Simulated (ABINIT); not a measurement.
# Electron bands of C

Diamond (C) (space group Fd3̄m, No. 227), a = 3.567 Å. The plot shows bands taken from a PBE calculation by ABINIT (a plane-wave cutoff of 1007 eV). Dots are the computed points. Zero is the top of the valence band.

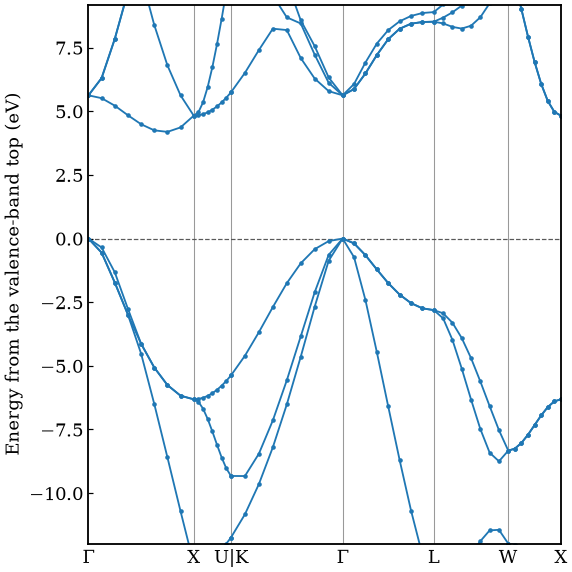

**Where on the path does the valence band peak?** At Γ.

**Where is the bottom of the conduction band?** Between X and Γ (about 25 % of the way from X).

**Is the gap on this path direct, and how large is it?** Indirect, 4.19 eV; the smallest vertical gap is 5.63 eV.

PBE as a rule gives too small a gap, so the measured one is probably larger.

Measured cost of this study's runs, whether or not they are used above (ABINIT, PBE, C, 2 atoms, cutoff 37 Ha), all on 4 MPI ranks of Arm Neoverse V1, shared host:

| run | k-mesh | wall time |
| --- | --- | --- |
| SCF | 10×10×10 | 3.9 s |
| bands | – | 3 s |

Each time is that of one step. Some steps read the files of earlier runs, which need not all be listed here.
